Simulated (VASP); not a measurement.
# A VASP study of FeSi (SCAN): structure first, properties next

Aim: relax FeSi with SCAN, compute its properties on that cell and hold them against experiment. The steps: full relaxation (SCAN), density, ELF and potential (SCAN), band structure (SCAN), density of states (SCAN), volume scan with SCAN, fit for SCAN, optical spectrum (SCAN), field gradients at the nuclei (SCAN), band structure (HSE06) and bands along the symmetry lines (TB-mBJ). Left out of this account: 1 further run (phonons: its modes failed a check). The start is a computed cell from the Materials Project.

Calculated with VASP 6.6.1; SCAN, spin-polarised from a ferromagnetic start; plane waves and PAW (Fe, Si), in the first sound run; inputs show where later runs differ.

The experiments to compare with:

For FeSi, cubic B20 (earlier structure refinement), “Structural investigations on epsilon-FeGe at high pressure and low temperature” (2007, arxiv:cond-mat/0703031) quotes earlier work: lattice constant a (cubic lattice parameter a) 449.5 ± 0.2 pm [literature value quoted for comparison].

“Optical phonons in the reflectivity spectrum of FeSi” (1997, arxiv:cond-mat/9706155) reports for FeSi, cubic B20, by infrared reflectivity, Kramers-Kronig (floating-zone single crystal): band gap (optical gap from onset of absorption at low temperature) 70 meV [optical gap from low-temperature conductivity of a strongly correlated system (possible …].

## 1. The structure

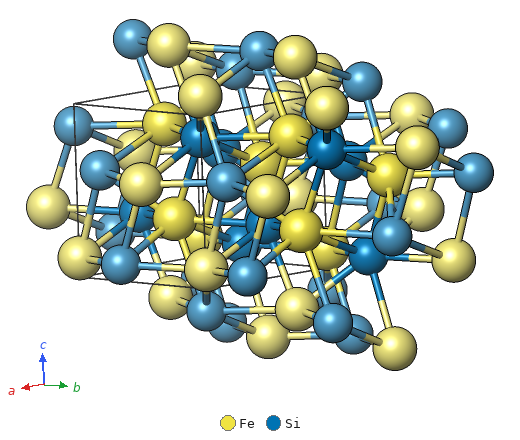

The starting structure, seen from a free direction (iron yellow, silicon blue). 1×2×1 cells are drawn. Some periodic images of atoms are drawn too.

## 2. Full relaxation (SCAN)

Properties are meant for the cell that this level of theory prefers, so cell and atoms are relaxed first (ISIF = 3) until forces and stress are small; EDIFFG sets the threshold. SCAN adds the kinetic-energy density; it is numerically more delicate than r2SCAN.

INCAR

```
SYSTEM = FeSi
PREC = Accurate
ENCUT = 400
EDIFF = 1E-06
NELM = 100
ISMEAR = 0
SIGMA = 0.05
LREAL = .FALSE.
ALGO = Normal
METAGGA = SCAN
LASPH = .TRUE.
NBANDS = 43
ISPIN = 2
MAGMOM = 3 3 3 3 0 0 0 0
LMAXMIX = 4
LORBIT = 11
LWAVE = .FALSE.
LCHARG = .FALSE.
KPAR = 4
IBRION = 2
NSW = 60
ISIF = 3
EDIFFG = -0.01
```

POSCAR

```
FeSi
1.0
    4.4022097900      0.0000000000      0.0000000000
    0.0000000000      4.4022097900      0.0000000000
    0.0000000000      0.0000000000      4.4022097900
Fe Si
4 4
Direct
    0.8630876900      0.6369123100      0.3630876900
    0.6369123100      0.3630876900      0.8630876900
    0.3630876900      0.8630876900      0.6369123100
    0.1369123100      0.1369123100      0.1369123100
    0.1586982700      0.3413017300      0.6586982700
    0.3413017300      0.6586982700      0.1586982700
    0.6586982700      0.1586982700      0.3413017300
    0.8413017300      0.8413017300      0.8413017300
```

KPOINTS

```
Automatic mesh
0
Gamma
5 5 5
0 0 0
```

The projector-augmented-wave data sets are Fe and Si (PBE family, release 64).

On the command line:

```console
mpirun -np 4 vasp_std
```

The program printed:

```text
[banner, memory and clock lines left out]
running    4 mpi-ranks, on    1 nodes
 distrk:  each k-point on    1 cores,    4 groups
 distr:  one band on    1 cores,    1 groups

 POSCAR found type information on POSCAR FeSi
 POSCAR found :  2 types and       8 ions
|                                                                             |
|               ----> ADVICE to this user running VASP <----                  |
|                                                                             |
|     You enforced a specific xc type in the INCAR file but a different       |
|     [... a line on the potential file left out ...]
|     I HOPE YOU KNOW WHAT YOU ARE DOING!                                     |
|                                                                             |

 LDA part: xc-table for (None), standard interpolation
 POSCAR, INCAR and KPOINTS ok, starting setup
 FFT: planning ... GRIDC
 FFT: planning ... GRID_SOFT
 FFT: planning ... GRID
 WAVECAR not read
 entering main loop
       N       E                     dE             d eps       ncg     rms          rms(c)
DAV:   1     0.264569363502E+03    0.26457E+03   -0.16611E+04  1892   0.107E+03
DAV:   2    -0.978517772639E+02   -0.36242E+03   -0.33673E+03  1895   0.288E+02
DAV:   3    -0.124210899342E+03   -0.26359E+02   -0.24841E+02  2118   0.934E+01
DAV:   4    -0.125063972140E+03   -0.85307E+00   -0.84598E+00  2488   0.164E+01
DAV:   5    -0.125087898360E+03   -0.23926E-01   -0.23899E-01  2362   0.245E+00    0.391E+01
DAV:   6    -0.126391743009E+03   -0.13038E+01   -0.82701E+01  2352   0.127E+02    0.313E+01
DAV:   7    -0.114634684034E+03    0.11757E+02   -0.31172E+01  2295   0.807E+01    0.105E+01
DAV:   8    -0.115634647478E+03   -0.99996E+00   -0.31938E+00  1972   0.910E+00    0.501E+00
DAV:   9    -0.115464416563E+03    0.17023E+00   -0.32325E-01  2759   0.595E+00    0.209E+00
DAV:  10    -0.115445164836E+03    0.19252E-01   -0.81538E-02  2638   0.257E+00    0.811E-01
DAV:  11    -0.115443531423E+03    0.16334E-02   -0.18502E-02  2188   0.921E-01    0.350E-01
DAV:  12    -0.115443118299E+03    0.41312E-03   -0.29798E-03  2161   0.338E-01    0.169E-01
DAV:  13    -0.115442912339E+03    0.20596E-03   -0.60681E-04  2112   0.187E-01    0.765E-02
DAV:  14    -0.115442924701E+03   -0.12361E-04   -0.22879E-04  2063   0.110E-01    0.250E-02
DAV:  15    -0.115442889697E+03    0.35003E-04   -0.53088E-05  2026   0.474E-02    0.116E-02
DAV:  16    -0.115442895979E+03   -0.62818E-05   -0.12760E-05  2260   0.233E-02    0.725E-03
DAV:  17    -0.115442897916E+03   -0.19367E-05   -0.40391E-06  2044   0.129E-02    0.274E-03
DAV:  18    -0.115442897704E+03    0.21205E-06   -0.68573E-07  1314   0.554E-03
   1 F= -.11544290E+03 E0= -.11544024E+03  d E =-.115443E+03  mag=     4.0904
 curvature:   0.00 expect dE= 0.000E+00 dE for cont linesearch  0.000E+00
 trial: gam= 0.00000 g(F)=  0.466E-01 g(S)=  0.523E-01 ort = 0.000E+00 (trialstep = 0.100E+01)
 search vector abs. value=  0.989E-01
 bond charge predicted
       N       E                     dE             d eps       ncg     rms          rms(c)
DAV:   1    -0.115837209184E+03   -0.39431E+00   -0.81130E+00  2186   0.278E+01    0.597E+00
DAV:   2    -0.115901258206E+03   -0.64049E-01   -0.31455E+00  2284   0.255E+01    0.585E+00
DAV:   3    -0.115495589065E+03    0.40567E+00   -0.88319E-01  2441   0.133E+01    0.105E+00
DAV:   4    -0.115464019291E+03    0.31570E-01   -0.10728E-01  2102   0.215E+00    0.926E-01
DAV:   5    -0.115459566779E+03    0.44525E-02   -0.22173E-02  2706   0.141E+00    0.187E-01
DAV:   6    -0.115459014022E+03    0.55276E-03   -0.18127E-03  2476   0.292E-01    0.962E-02
DAV:   7    -0.115459158655E+03   -0.14463E-03   -0.39739E-04  2271   0.151E-01    0.604E-02
DAV:   8    -0.115459133276E+03    0.25379E-04   -0.82518E-05  2251   0.640E-02    0.268E-02
DAV:   9    -0.115459131278E+03    0.19977E-05   -0.16874E-05  2487   0.307E-02    0.113E-02
DAV:  10    -0.115459125289E+03    0.59891E-05   -0.40299E-06  1919   0.135E-02    0.431E-03
DAV:  11    -0.115459131142E+03   -0.58534E-05   -0.61255E-07  1214   0.656E-03    0.255E-03
DAV:  12    -0.115459131723E+03   -0.58025E-06   -0.28729E-07  1069   0.416E-03
   2 F= -.11545913E+03 E0= -.11545691E+03  d E =-.162340E-01  mag=     4.1626
[... from here on, the cycles between the ionic steps are left out ...]
   3 F= -.11547378E+03 E0= -.11547170E+03  d E =-.308844E-01  mag=     4.1442
   4 F= -.11547376E+03 E0= -.11547167E+03  d E =-.308603E-01  mag=     4.1434
   5 F= -.11548383E+03 E0= -.11548180E+03  d E =-.100735E-01  mag=     4.1428
   6 F= -.11548390E+03 E0= -.11548189E+03  d E =-.101440E-01  mag=     4.1425
   7 F= -.11548413E+03 E0= -.11548212E+03  d E =-.103751E-01  mag=     4.1426
   8 F= -.11548529E+03 E0= -.11548329E+03  d E =-.115509E-02  mag=     4.1431
   9 F= -.11548547E+03 E0= -.11548348E+03  d E =-.133744E-02  mag=     4.1432
  10 F= -.11548564E+03 E0= -.11548366E+03  d E =-.151035E-02  mag=     4.1434
  11 F= -.11548500E+03 E0= -.11548301E+03  d E =0.646841E-03  mag=     4.1421
 trial-energy change:    0.000647  1 .order    0.000166   -0.000705    0.001037
 step:   0.4534(harm=  0.4534)  dis= 0.00068  next Energy=  -115.485786 (dE=-0.143E-03)
 bond charge predicted
       N       E                     dE             d eps       ncg     rms          rms(c)
DAV:   1    -0.115487087199E+03   -0.20899E-02   -0.72326E-02  2558   0.205E+00    0.433E-01
DAV:   2    -0.115488032574E+03   -0.94537E-03   -0.16006E-02  2412   0.176E+00    0.410E-01
DAV:   3    -0.115485710761E+03    0.23218E-02   -0.46497E-03  2454   0.952E-01    0.752E-02
DAV:   4    -0.115485607172E+03    0.10359E-03   -0.44849E-04  2082   0.138E-01    0.592E-02
DAV:   5    -0.115485603505E+03    0.36666E-05   -0.91154E-05  2804   0.967E-02    0.140E-02
DAV:   6    -0.115485591343E+03    0.12162E-04   -0.79533E-06  2144   0.178E-02    0.875E-03
DAV:   7    -0.115485596091E+03   -0.47481E-05   -0.16285E-06  1514   0.911E-03    0.427E-03
DAV:   8    -0.115485590863E+03    0.52284E-05   -0.66145E-07  1096   0.536E-03    0.164E-03
DAV:   9    -0.115485588220E+03    0.26430E-05   -0.15234E-07  1003   0.327E-03    0.862E-04
DAV:  10    -0.115485588024E+03    0.19606E-06   -0.43121E-08   988   0.156E-03
  12 F= -.11548559E+03 E0= -.11548361E+03  d E =0.554731E-04  mag=     4.1430
 curvature:  -0.41 expect dE=-0.322E-05 dE for cont linesearch -0.600E-09
 trial: gam=-0.06228 g(F)=  0.435E-05 g(S)=  0.342E-05 ort =-0.129E-05 (trialstep = 0.987E+00)
 search vector abs. value=  0.124E-04
 reached required accuracy - stopping structural energy minimisation
```

Run time: 4.9 min. Hardware: 4 MPI ranks of Intel Xeon 6975P-C (Granite Rapids), shared host; peak memory 0.87 GiB.

Lines that name or quote the potential files are left out of all logs, and their timing lines are given in words.

Parts of OUTCAR (step 2):

```text
ion  position               nearest neighbor table
   1  0.863  0.637  0.363-   5 2.25   6 2.29   7 2.29   8 2.29   7 2.47   8 2.47   6 2.47   2 2.70
                             2 2.70   3 2.70   4 2.70   3 2.70   4 2.70
   2  0.637  0.363  0.863-   6 2.25   5 2.29   8 2.29   7 2.29   5 2.47   7 2.47   8 2.47   1 2.70
                             1 2.70   3 2.70   3 2.70   4 2.70   4 2.70
   3  0.363  0.863  0.637-   7 2.25   5 2.29   8 2.29   6 2.29   6 2.47   5 2.47   8 2.47   1 2.70
                             4 2.70   2 2.70   2 2.70   1 2.70   4 2.70
   4  0.137  0.137  0.137-   8 2.25   7 2.29   6 2.29   5 2.29   6 2.47   5 2.47   7 2.47   2 2.70
                             3 2.70   1 2.70   3 2.70   1 2.70   2 2.70
   5  0.159  0.341  0.659-   1 2.25   2 2.29   3 2.29   4 2.29   3 2.47   4 2.47   2 2.47   8 2.73
                             6 2.73   6 2.73   8 2.73   7 2.73   7 2.73
   6  0.341  0.659  0.159-   2 2.25   1 2.29   4 2.29   3 2.29   1 2.47   3 2.47   4 2.47   8 2.73
                             5 2.73   5 2.73   7 2.73   7 2.73   8 2.73
   7  0.659  0.159  0.341-   3 2.25   1 2.29   4 2.29   2 2.29   2 2.47   1 2.47   4 2.47   8 2.73
                             8 2.73   5 2.73   6 2.73   6 2.73   5 2.73
   8  0.841  0.841  0.841-   4 2.25   3 2.29   2 2.29   1 2.29   2 2.47   1 2.47   3 2.47   5 2.73
                             6 2.73   7 2.73   7 2.73   5 2.73   6 2.73

  LATTYP: Found a simple cubic cell.
 ALAT       =     4.4022097900

 Subroutine GETGRP returns: Found 12 space group operations
 (whereof  3 operations were pure point group operations)

The static configuration has the point symmetry C_3 .
 The point group associated with its full space group is T   .

 Found     11 irreducible k-points:

   k-points           NKPTS =     11   k-points in BZ     NKDIM =     11   number of bands    NBANDS=     43

   dimension x,y,z NGX =    30 NGY =   30 NGZ =   30
   dimension x,y,z NGXF=    60 NGYF=   60 NGZF=   60

   ENCUT  =  400.0 eV  29.40 Ry    5.42 a.u.   7.18  7.18  7.18*2*pi/ulx,y,z

   NELECT =      48.0000    total number of electrons

 k-points in reciprocal lattice and weights: Automatic mesh
   0.00000000  0.00000000  0.00000000       0.008
   0.20000000  0.00000000  0.00000000       0.048
   0.40000000  0.00000000  0.00000000       0.048
   0.20000000  0.20000000  0.00000000       0.096
   0.40000000  0.20000000  0.00000000       0.096
  -0.20000000  0.40000000  0.00000000       0.096
   0.40000000  0.40000000  0.00000000       0.096
   0.20000000  0.20000000  0.20000000       0.064
   0.40000000  0.20000000  0.20000000       0.192
   0.40000000  0.40000000  0.20000000       0.192
   0.40000000  0.40000000  0.40000000       0.064

 average (electrostatic) potential at core
       1 -44.1455       2 -44.1454       3 -44.1455       4 -44.1454       5 -82.4336
       6 -82.4336       7 -82.4336       8 -82.4336

 E-fermi :  10.1340

 spin component 1
 k-point     1 :       0.0000    0.0000    0.0000
  band No.  band energies     occupation
    ...
     23       8.9623      1.00000
     24       8.9624      1.00000
     25       9.8839      1.00000
     26       9.8840      1.00000
     27       9.8842      1.00000
     28      13.0208      0.00000
     29      13.0208      0.00000
     30      13.0210      0.00000
     31      13.4829      0.00000
     32      13.4830      0.00000
    ...

 k-point     2 :       0.2000    0.0000    0.0000
  band No.  band energies     occupation
    ...
     22       8.8859      1.00000
     23       8.9882      1.00000
     24       9.1657      1.00000
     25       9.6117      1.00000
     26       9.7525      1.00000
     27      10.6477      0.00000
     28      12.1540      0.00000
     29      12.2553      0.00000
     30      12.5358      0.00000
     31      12.8098      0.00000
    ...

 k-point     3 :       0.4000    0.0000    0.0000
  band No.  band energies     occupation
    ...
     22       8.7448      1.00000
     23       9.1202      1.00000
     24       9.1239      1.00000
     25       9.4408      1.00000
     26       9.4705      1.00000
     27      11.0636      0.00000
     28      11.4225      0.00000
     29      11.7720      0.00000
     30      11.9122      0.00000
     31      14.1027      0.00000
    ...

 k-point     4 :       0.2000    0.2000    0.0000
  band No.  band energies     occupation
    ...
     22       8.7308      1.00000
     23       8.9289      1.00000
     24       9.1364      1.00000
     25       9.4784      1.00000
     26       9.8051      1.00000
     27      10.7526      0.00000
     28      12.0416      0.00000
     29      12.1993      0.00000
     30      12.5076      0.00000
     31      12.9177      0.00000
    ...

 k-point     5 :       0.4000    0.2000    0.0000
  band No.  band energies     occupation
    ...
     22       8.5842      1.00000
     23       8.9461      1.00000
     24       9.1126      1.00000
     25       9.2869      1.00000
     26       9.5321      1.00000
     27      11.2837      0.00000
     28      11.7783      0.00000
     29      11.9687      0.00000
     30      12.5684      0.00000
     31      13.2230      0.00000
    ...

 k-point     6 :      -0.2000    0.4000    0.0000
  band No.  band energies     occupation
    ...
     22       8.5823      1.00000
     23       8.9911      1.00000
     24       9.1489      1.00000
     25       9.3161      1.00000
     26       9.6153      1.00000
     27      10.9517      0.00000
     28      11.4060      0.00000
     29      12.2919      0.00000
     30      12.7261      0.00000
     31      13.2717      0.00000
    ...

  Total       -0.0137544     -0.0137544     -0.0137544      0.0000000      0.0000000      0.0000000
  in kB       -0.2561039     -0.2561039     -0.2561039      0.0000000      0.0000000      0.0000000
  external PRESSURE =      -0.2561039 kB  Pullay stress =       0.0000000 kB

  energy-cutoff  :      400.00
  volume of cell :       86.05
      direct lattice vectors                 reciprocal lattice vectors
     4.414807631  0.000000000  0.000000000     0.226510436 -0.000000000 -0.000000000
     0.000000000  4.414807631  0.000000000    -0.000000000  0.226510436  0.000000000
     0.000000000 -0.000000000  4.414807631    -0.000000000 -0.000000000  0.226510436

 POSITION                                       TOTAL-FORCE (eV/Angst)
 -----------------------------------------------------------------------------------
      3.79625      2.82596      1.58885         0.002661     -0.002661      0.002661
      2.82596      1.58885      3.79625        -0.002661      0.002661      0.002661
      1.58885      3.79625      2.82596         0.002661      0.002661     -0.002661
      0.61856      0.61856      0.61856        -0.002661     -0.002661     -0.002661
      0.68506      1.52235      2.89246         0.000657     -0.000657      0.000657
      1.52235      2.89246      0.68506        -0.000657      0.000657      0.000657
      2.89246      0.68506      1.52235         0.000657      0.000657     -0.000657
      3.72975      3.72975      3.72975        -0.000657     -0.000657     -0.000657
 -----------------------------------------------------------------------------------
    total drift:                               -0.000006     -0.000001     -0.000000

  FREE ENERGIE OF THE ION-ELECTRON SYSTEM (eV)
  ---------------------------------------------------
  free  energy   TOTEN  =      -115.4855880237 eV

  energy  without entropy=     -115.4816289134  energy(sigma->0) =     -115.48360847

 reached required accuracy - stopping structural energy minimisation

 total charge
# of ion       s       p       d       tot
------------------------------------------
    1        0.465   0.693   6.566   7.723
    2        0.465   0.693   6.566   7.723
    3        0.465   0.693   6.566   7.723
    4        0.465   0.693   6.566   7.723
    5        0.730   0.920   0.000   1.651
    6        0.730   0.920   0.000   1.651
    7        0.730   0.920   0.000   1.651
    8        0.730   0.920   0.000   1.651
--------------------------------------------------
tot          4.780   6.453  26.262  37.495

 magnetization (x)
# of ion       s       p       d       tot
------------------------------------------
    1        0.008  -0.002   1.201   1.207
    2        0.008  -0.002   1.201   1.207
    3        0.008  -0.002   1.201   1.207
    4        0.008  -0.002   1.201   1.207
    5       -0.021  -0.066   0.000  -0.087
    6       -0.021  -0.066   0.000  -0.087
    7       -0.021  -0.066   0.000  -0.087
    8       -0.021  -0.066   0.000  -0.087
--------------------------------------------------
tot         -0.053  -0.270   4.805   4.482

[... 6 further parts left out ...]
```

CONTCAR:

```
FeSi
   1.00000000000000
     4.4148076306825423    0.0000000000000000    0.0000000000000000
     0.0000000000000000    4.4148076306825423    0.0000000000000000
     0.0000000000000000   -0.0000000000000000    4.4148076306825423
  Fe              Si
     4     4
Direct
     0.8598900320515702    0.6401099679484298    0.3598900320515704
     0.6401099679484298    0.3598900320515704    0.8598900320515702
     0.3598900320515704    0.8598900320515702    0.6401099679484298
     0.1401099679484297    0.1401099679484297    0.1401099679484297
     0.1551726265466244    0.3448273734533756    0.6551726265466246
     0.3448273734533756    0.6551726265466246    0.1551726265466244
     0.6551726265466246    0.1551726265466244    0.3448273734533756
     0.8448273734533754    0.8448273734533754    0.8448273734533754
```

The magnetic state follows from one typed start and may not be the lowest. The k-mesh is coarse for a metal. SCAN-type functionals tend to overstate the moments of itinerant magnets. The PAW data sets were made with PBE, which is usual practice but a small mismatch for other functionals. The run keeps the 12 symmetry operations of its start, so it cannot find a distortion of lower symmetry.

(Part 1 of 9 ends here.)

[Lines on the potential files, build, host, timing and source positions are cut from VASP's logs without a mark.]

[Logs are printed without paths, hosts, clocks, repeated set-up lines and the standing remarks that a program may print on its own settings, such as how far it seeks lower states.]

[Hosts, paths, dates, database ids (printed as entryN), source tags and the programs' standing remarks are cut or masked in the printed files.]

[A measured line is paired with the nearest computed mode of its activity, which favours agreement.]

[In band tables of VASP the shares of atoms and orbitals are scaled to a sum of 1 inside the atoms' spheres.]
